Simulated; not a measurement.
## RhSi: single-point calculation

System: RhSi (8 atoms in the cell).
Method: DFT LDA, scalar-relativistic, plane waves, PAW, no spin polarisation.

The structure derives from a Materials Project entry. It belongs to a series of runs on one base structure; here: band edges of the strained film's bulk. Figures and captions count atoms from 1; the log counts them from 0 in places.

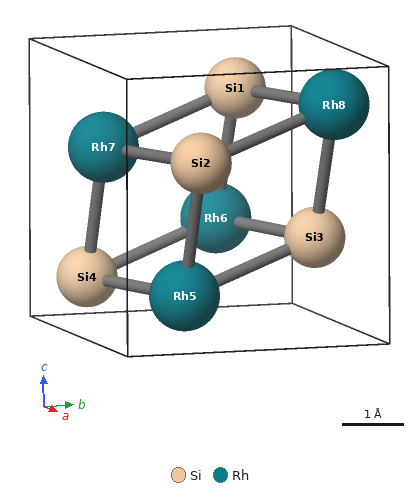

Fig. 1: The structure as given in the input (ball-and-stick view of the reduced cell, seen slightly off an axis; atoms are numbered from 1 in the order of the input). Near neighbours in the crystal (not all of them lie inside the picture): Si has 7 Rh at 2.46 to 2.52 Å; Rh has 7 Si at 2.46 to 2.52 Å.

**Input**
```yaml
crystal:
  lattice:
    - [6.6160010966, 1.2e-09, 9.81299e-05]
    - [-3.3080005473, 5.7296250194, -0.0001891842]
    - [-3.3079611194, 1.9098099965, 2.6633744442]
  atoms:
    - { symbol: Si, position: [0.3416464908, 0.8423097391, 0.1578916607] }
    - { symbol: Si, position: [0.6585040793, 0.6583803264, 0.1578468182] }
    - { symbol: Si, position: [0.1576733961, 0.3414700593, 0.1577903884] }
    - { symbol: Si, position: [0.8416636309, 0.1583490848, 0.5249248599] }
    - { symbol: Rh, position: [0.6533276279, 0.1526888077, 0.8478918721] }
    - { symbol: Rh, position: [0.347260651, 0.3466859212, 0.8478881921] }
    - { symbol: Rh, position: [0.847323835, 0.6527321667, 0.8479249568] }
    - { symbol: Rh, position: [0.152600289, 0.8473838948, 0.4578412516] }
basis:
  ecutwfc: 420
kpoints:
  mp_grid: { grid: [6, 6, 13] }
hamiltonian:
  xc: lda
scf:
  occupations: { method: gaussian, width: 0.1 }
output:
  forces: true
  stress: true
  eigenvalues: true
```

Run as:
```bash
dft run input.yaml --threads 8 --pin off --max-ram 20480MiB --backend cpu --events-out ev --progress --plain --runs-dir out
```

**What the program printed**
```
basis.fft_grid_basis auto: the FFT boxes are laid along the combinations [[1, 0, 1], [0, 1, -1], [0, 0, 1]] of the cell's own vectors, 4.657, 4.657 and 4.657 Å long. The dense box has 32×32×32 points. Along the cell's own vectors, as sized, it would have 45×45×32, 1.98 times as many. basis.fft_grid_basis: typed keeps the cell's own vectors: state it where this run's energies or levels are differenced outside the engine with another run's, or held beside a run that keeps those vectors.
Engine: dft, x86_64-unknown-linux-gnu
Pseudopotentials: kind: paw
Pseudopotential: Si, paw, valence charge 4, recommended cutoff 420 eV (normal), Si.paw
Pseudopotential: Rh, paw, valence charge 17, recommended cutoff 420 eV (normal), Rh.paw
Functional definition: SPW92
  exchange = slater_x
  correlation = pw_c
Crystal: 8 atoms, lattice volume = 100.965 Å³
Basis set: ecut = 420 eV, 1959 PW (Γ), FFT grids on a1+a3, a2−a3, a3
Bands: 51, of which v1, the nominal top of the filled ones, is band 42 counted from 1 (41 counted from 0)
Symmetry: 1 space group operations
Space group: P1 (ITA 1), of the structure as read, at distance tolerance 4.7e-5 Å
k-points: 236 of 468 (time reversal used)
Non-local potential: Si, projectors of the file, l = 0: 2, l = 1: 2, l = 2: 2
Non-local potential: Rh, projectors of the file, l = 0: 3, l = 1: 2, l = 2: 2, l = 3: 1
PAW form: soft (Blöchl's): semilocal exchange-correlation on the pseudo side does not see the compensation charge
PAW frozen core: Si, regenerated for the run's functional, and the local potential with it (the file was generated under x = pbe(κ = 0.804, μ = 0.2195149727645171), c = pbe(β = 0.06672455060314922))
PAW frozen core: Rh, regenerated for the run's functional, and the local potential with it (the file was generated under x = pbe(κ = 0.804, μ = 0.2195149727645171), c = pbe(β = 0.06672455060314922))
PAW one-centre angular grid: Si, 110 points (default); XC on 64 Gauss nodes
PAW one-centre angular grid: Rh, 590 points (default); XC on 64 Gauss nodes
Initial density: superposition of atomic densities (neutral atoms: chi_scale 0, normalization atom), corrected by the library's trained network
Initial wavefunctions: pseudopotential atomic-orbital guess
Functional: x = slater, c = lda
SCF iter   1: F=—  HF=-27556.221850 eV  |F-HF|=—  |Δ(HF+E_count)|=         —  Δρ=9.69e-3  dr2=4.20e-2  ethr=1.77e-3  ⟨swp⟩=7.1  Hψ=47124  notcnv=0  defer=24
preconditioner: auto → Kerker (q_TF=auto, 2.646 Å⁻¹)  [metal: Δε(μ)=0.027 eV  Ē_g=7.676 eV  σ=0.100 eV  W_gap=0.15  n_scr=26 (ndim 8)  ℏωp=26.6 eV  f_vac=0.000  D(μ)=1.02/eV (n_scr^D=6)]
SCF iter   2: F=—  HF=-27556.215818 eV  |F-HF|=—  |Δ(HF+E_count)|=   6.03e-3  Δρ=5.05e-3  dr2=9.99e-3  ethr=5.01e-5  ⟨swp⟩=1.7  Hψ=16484  notcnv=0  defer=31
SCF iter   3: F=—  HF=-27556.214212 eV  |F-HF|=—  |Δ(HF+E_count)|=   1.61e-3  Δρ=6.43e-4  dr2=3.04e-4  ethr=1.19e-5  ⟨swp⟩=2.0  Hψ=15554  notcnv=0  defer=31
SCF iter   4: F=—  HF=-27556.214161 eV  |F-HF|=—  |Δ(HF+E_count)|=   5.08e-5  Δρ=1.77e-4  dr2=2.44e-5  ethr=3.62e-7  ⟨swp⟩=2.0  Hψ=17340  notcnv=0  defer=31
SCF iter   5: F=—  HF=-27556.214156 eV  |F-HF|=—  |Δ(HF+E_count)|=   4.67e-6  Δρ=4.00e-5  dr2=1.90e-6  ethr=2.90e-8  ⟨swp⟩=2.1  Hψ=16369  notcnv=0  defer=31
SCF iter   6: F=—  HF=-27556.214156 eV  |F-HF|=—  |Δ(HF+E_count)|=   5.23e-7  Δρ=9.91e-6  dr2=1.29e-7  ethr=2.26e-9  ⟨swp⟩=2.5  Hψ=17186  notcnv=0  defer=31
SCF iter   7: F=-27556.214156 eV  HF=-27556.214156 eV  |F-HF|=6.12e-9  |Δ(HF+E_count)|=   2.51e-8  Δρ=2.52e-6  dr2=7.70e-9  ethr=1.19e-10  ⟨swp⟩=9.0  Hψ=45575  notcnv=0
SCF 1 converged in 7 iterations: F = -27556.214156 eV  dr2 = 7.70e-9
  greatest PAW one-centre occupation: 1.000 electrons in one spin orbital (limit 2), on the Rh atom at site 7 (counted from 0), in its partial waves of l = 0
SCF converged after 7 iterations
Free energy (F): -27556.214156 eV
Harris-Foulkes:  -27556.214156 eV  (|F-HF|=6.12e-9)
Internal energy: -27556.208879 eV  (E = F + TS)
E sigma→0 (E₀):  -27556.211517 eV
Entropy (-TS):   -0.005277 eV (-0.660 meV/atom)
Fermi energy:    18.513253 eV
--- Per-component energies (eV) ---
  E_band       = -430.259564
  E_kinetic    = 2491.961026
  E_local      = -8347.453992  (includes V_loc(G=0)·N_el)
  E_nonlocal   = 1543.651552
  E_hartree    = 3157.557210
  E_xc         = -1116.207777
  E_vxc        = -1320.559017  (∫ρ·V_xc dr)
  E_paw        = -15802.909372  (= ΣΔE_a)
  E_vpaw       = -1112.969820  (= ΣTr[D̂ρ^β])
  E_aug_tail   = 0.003030  (compensation charges beyond the density's cutoff)
  E_ewald      = -9485.637807
  E_core_change = 2.827252  (= ΣΔE_core)
  E_smearing   = -0.005277  (= −TS)
  E_closure    = -0.000000  (closes the sum)
  Σ components = -27556.214156   (vs F -27556.214156, Δ=0.00e0)
--- Forces (eV/Å), atoms counted from 1 ---
  atom   1  Si     0.00141800    -0.00360263    -0.00032531
  atom   2  Si    -0.00330078     0.00043565    -0.00012538
  atom   3  Si     0.00223559     0.00316980     0.00021580
  atom   4  Si    -0.00038864     0.00009212    -0.00238890
  atom   5  Rh     0.00382534    -0.00365982     0.00113665
  atom   6  Rh    -0.00509634    -0.00158121     0.00109957
  atom   7  Rh     0.00133570     0.00519146     0.00105273
  atom   8  Rh    -0.00002873    -0.00004526    -0.00066452
  max |Σ_I F_I| component: 6.34e-7 eV/Å
--- Stress (GPa, compression-positive) ---
       -2.914534       0.002050      -0.000659
        0.002050      -2.905537       0.000133
       -0.000659       0.000133      -0.003278
  P = ⅓ Tr σ = -1.9411 GPa (-19.411 kbar)
--- Band table (eV; the first three rows and the last of 236) ---
  k-point 0: bands = ["-60.1653", "-60.1343", "-60.1181", "-60.1181", "-28.2777", "-28.2595", "-28.2595", "-28.2150", "-28.2148", "-28.2006", "-28.1287", "-28.1068", "-28.1067", "-28.0559", "-28.0558", "-28.0425", "5.4602", "9.6179", "9.6186", "9.6324", "12.5695", "12.5698", "12.5969", "13.1995", "13.2115", "13.2120", "13.8645", "14.2670", "14.2676", "14.4972", "14.4975", "14.5028", "15.5691", "15.5693", "15.6369", "17.0058", "17.0061", "17.0482", "17.0487", "17.0491", "18.5239", "18.5762", "18.5768", "20.8355", "20.8355", "20.8627", "22.0178", "22.0187", "22.9106", "22.9109", "23.0405"]
  k-point 1: bands = ["-60.1646", "-60.1340", "-60.1223", "-60.1149", "-28.2773", "-28.2725", "-28.2438", "-28.2367", "-28.2014", "-28.1951", "-28.1323", "-28.1047", "-28.0998", "-28.0583", "-28.0513", "-28.0506", "5.5917", "9.2040", "9.5592", "10.0406", "12.2514", "12.5514", "12.7674", "12.7682", "13.2200", "13.7066", "14.0018", "14.1873", "14.2300", "14.4120", "14.5017", "14.6324", "15.3332", "15.6404", "15.8129", "16.6757", "16.9517", "16.9594", "16.9955", "17.3294", "18.3520", "18.5283", "18.9305", "20.4733", "20.7057", "21.1643", "21.8442", "21.8942", "22.5391", "23.0275", "23.3118"]
  k-point 2: bands = ["-60.1628", "-60.1329", "-60.1266", "-60.1135", "-28.2774", "-28.2768", "-28.2526", "-28.2315", "-28.2024", "-28.1847", "-28.1453", "-28.0989", "-28.0811", "-28.0704", "-28.0590", "-28.0449", "5.9771", "8.8824", "9.4052", "10.3047", "11.8683", "12.3639", "12.5250", "12.8341", "13.2982", "13.9003", "14.1205", "14.1826", "14.3510", "14.3879", "14.6772", "14.7588", "15.0716", "15.6322", "15.9885", "16.4697", "16.6949", "16.8014", "16.8298", "17.3550", "18.1937", "18.4350", "19.2324", "20.2302", "20.5136", "21.3806", "21.7117", "21.9824", "22.1044", "22.9421", "23.3387"]
  k-point 235: bands = ["-60.1601", "-60.1382", "-60.1230", "-60.1145", "-28.2876", "-28.2758", "-28.2531", "-28.2468", "-28.1891", "-28.1719", "-28.1221", "-28.1118", "-28.0828", "-28.0669", "-28.0644", "-28.0536", "6.9042", "7.3610", "10.0720", "10.1857", "11.8591", "12.0235", "12.9905", "13.0962", "13.4159", "13.5288", "13.9331", "13.9723", "14.4411", "14.5294", "14.9260", "14.9605", "15.4572", "15.5921", "15.6635", "15.8466", "16.5418", "16.6098", "17.3207", "17.4103", "17.7290", "17.8016", "19.9290", "20.1428", "20.3031", "20.4427", "22.2523", "22.3191", "22.9046", "22.9803", "23.5886"]
```

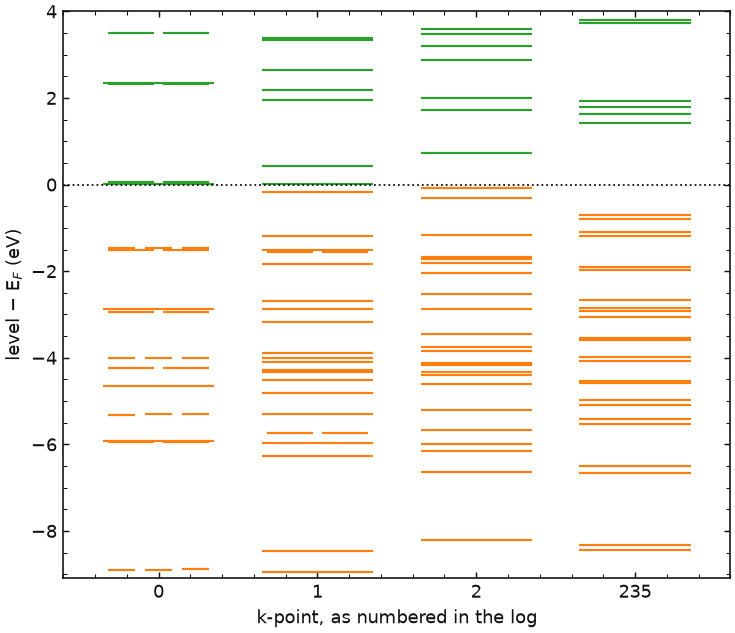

Fig. 2: Kohn–Sham levels near the Fermi level (dotted) at the few k-points that the log prints; levels within 0.02 eV of each other stand side by side. The system is metallic on the full mesh.

**Results in brief**

- outcome: converged
- space group (tolerance 0.01 Å): R3 (146)
- electrons treated: 84
- free energy: −27556.2142 eV
- Fermi energy: 18.513 eV
- gap on the k-point mesh: none (metallic)
- pressure: −1.94 GPa
- largest force (length of the vector): 0.005 eV/Å
- hardware: 8 threads of AMD EPYC (Zen 5), 32 GiB of memory available, shared host
- wall time: 4.7 s (CPU time 35 s)
- peak memory: 1.1 GiB
